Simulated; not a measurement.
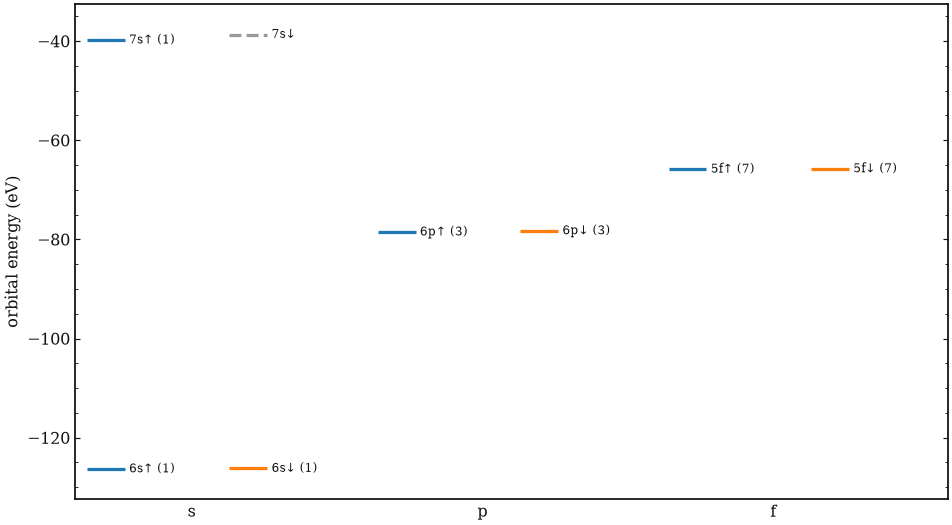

The outer levels are drawn by angular momentum (occupations in brackets, up spins at the left of each column and down spins at the right, empty levels dashed). The highest occupied level is 7s up at −39.8 eV. From the top down the occupied levels run 7s up (−39.8 eV), 5f down (−65.8 eV), 5f up (−65.8 eV), 6p down (−78.3 eV), 6p up (−78.5 eV), 6s down (−126.2 eV), 6s up (−126.3 eV). The lowest empty level drawn is 7s down at −38.7 eV. The largest exchange splitting (down less up) among the shells drawn in both spins is that of 7s, 1.08 eV.

## Run report: Db⁴⁺, atomic calculation

System: the Db⁴⁺ ion in the configuration [Rn] 5f14 7s1 (high spin).
Method: scalar-relativistic Kohn-Sham, LDA (Slater exchange, Perdew-Wang correlation), spin-polarised, spherical densities, finite nucleus (the in-house radial solver).

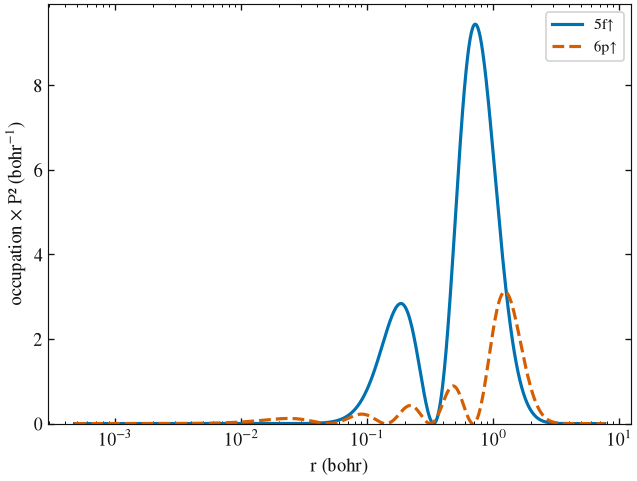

The radial probability densities P² of 6p up and 5f up, each times its occupation. 5f up: outer maximum at 0.722 bohr, ⟨r⟩ = 0.891 bohr, 1 node, eigenvalue −65.8 eV; 6p up: outer maximum at 1.24 bohr, ⟨r⟩ = 1.38 bohr, 4 nodes, eigenvalue −78.5 eV.

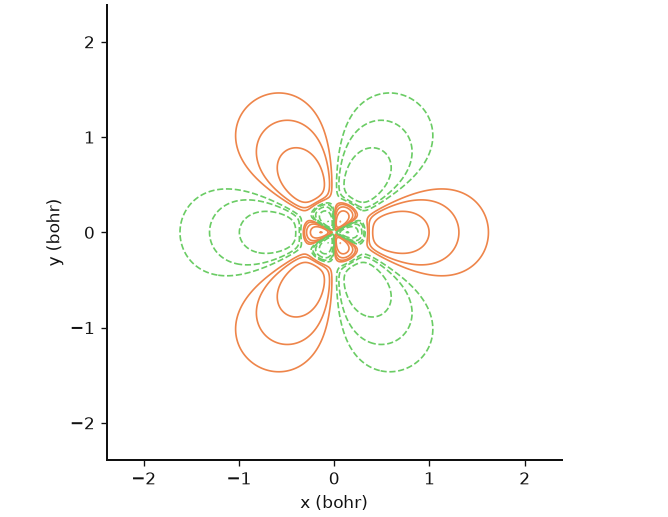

The 5f(x(x²−3y²)) orbital of up spin. The radial function comes from the spherical calculation and is multiplied by a real spherical harmonic; the overall sign is chosen so that the largest lobe of P(r) is positive; at the scalar-relativistic level it is the large component. In the xy plane through the nucleus, contours of ψ are drawn, solid for positive and dashed for negative values, each about twice the one before. It has three nodal planes that hold the z axis and 1 radial node, at r = 0.337 bohr. The outermost maximum of P² lies at 0.722 bohr, ⟨r⟩ = 0.891 bohr, 90 % of the charge lies within 1.38 bohr, and the eigenvalue is −65.8 eV, with 7 electrons in the shell for this spin.

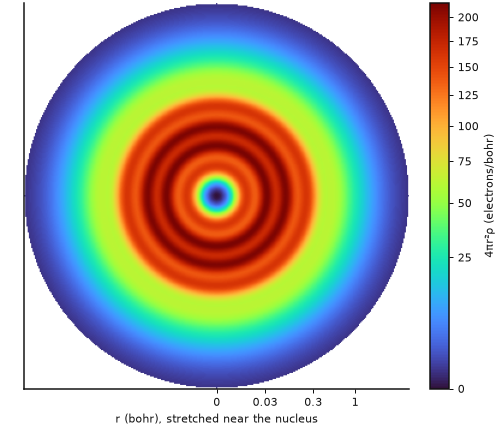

The radial density 4πr²ρ as a disc about the nucleus, with the radius drawn as r to the power 0.3. There are 5 maxima, at r = 0.00637, 0.0347, 0.0990, 0.237 and 0.544 bohr, parted by minima at 0.0138, 0.0613, 0.171 and 0.468 bohr, inside which lie 1.8, 10.6, 30.3 and 63.2 electrons. The outermost maximum rises little above the minimum before it. The configuration has 7 principal shells, so not every shell has a maximum of its own.

These pictures come from the run below.

## Input file
```
Z 105
configuration [Rn] 5f14 7s1
relativity scalar-relativistic
functional lda,pw
spin polarised
nucleus finite rms 5.9599 fm
c 137.035999084
```

Energies in input and log are in hartree, lengths in bohr (the nuclear radius in fm).

## The program's output
```
1s      1   1.0000       -5937.06217632
2s      1   1.0000       -1173.03200116
2p      1   3.0000        -920.22350823
3s      1   1.0000        -309.45855122
3p      1   3.0000        -241.26752125
3d      1   5.0000        -193.89463514
4s      1   1.0000         -85.94964711
4p      1   3.0000         -63.80820269
4d      1   5.0000         -45.76611167
4f      1   7.0000         -28.10813579
5s      1   1.0000         -21.80345828
5p      1   3.0000         -14.56160160
5d      1   5.0000          -8.21450637
5f      1   7.0000          -2.41963940
6s      1   1.0000          -4.64143296
6p      1   3.0000          -2.88521105
7s      1   1.0000          -1.46199180
1s      2   1.0000       -5937.06129202
2s      2   1.0000       -1173.03153132
2p      2   3.0000        -920.22310165
3s      2   1.0000        -309.45820851
3p      2   3.0000        -241.26719339
3d      2   5.0000        -193.89429882
4s      2   1.0000         -85.94912480
4p      2   3.0000         -63.80761547
4d      2   5.0000         -45.76548763
4f      2   7.0000         -28.10756183
5s      2   1.0000         -21.80261943
5p      2   3.0000         -14.56060890
5d      2   5.0000          -8.21314812
5f      2   7.0000          -2.41681242
6s      2   1.0000          -4.63778521
6p      2   3.0000          -2.87624649
7s      2   0.0000          -1.42233970
Etot -39426.543265414446
Ekin 49603.17979599402
Encl -102636.52078327446
Eh 14190.34791956865
Exc -583.5501977026584
err 5.728148749318446e-09
it 16
```

## Slater integrals of the outer shells (hartree)

| integral | value |
| --- | --- |
| F0(7s,7s) | 0.3634 |
| F0(7s,5f) | 0.4567 |
| G3(7s,5f) | 0.0270 |
| F0(7s,6p) | 0.4317 |
| G1(7s,6p) | 0.0557 |
| F0(7s,6s) | 0.4458 |
| G0(7s,6s) | 0.0223 |
| F0(5f,5f) | 1.0176 |
| F2(5f,5f) | 0.5109 |
| F4(5f,5f) | 0.3366 |
| F6(5f,5f) | 0.2484 |
| F0(5f,6p) | 0.7547 |
| F2(5f,6p) | 0.3160 |
| G2(5f,6p) | 0.1786 |
| G4(5f,6p) | 0.1366 |
| F0(5f,6s) | 0.8847 |
| G3(5f,6s) | 0.2549 |
| F0(6p,6p) | 0.6521 |
| F2(6p,6p) | 0.3584 |
| F0(6p,6s) | 0.7154 |

## Summary

| quantity | value |
| --- | --- |
| outcome | converged |
| total energy | −39426.5433 hartree |
| kinetic energy | 49603.1798 hartree |
| electron–nucleus energy | −102636.5208 hartree |
| Hartree energy | 14190.3479 hartree |
| exchange–correlation energy | −583.550198 hartree |
| radius at density 0.001 e/bohr³ | 3.60 bohr |
| SCF iterations | 16 |
| hardware | 1 CPU thread, shared host |

Time and hardware: the run behind this took 0.4 s (wall time) on one thread (processor not recorded).
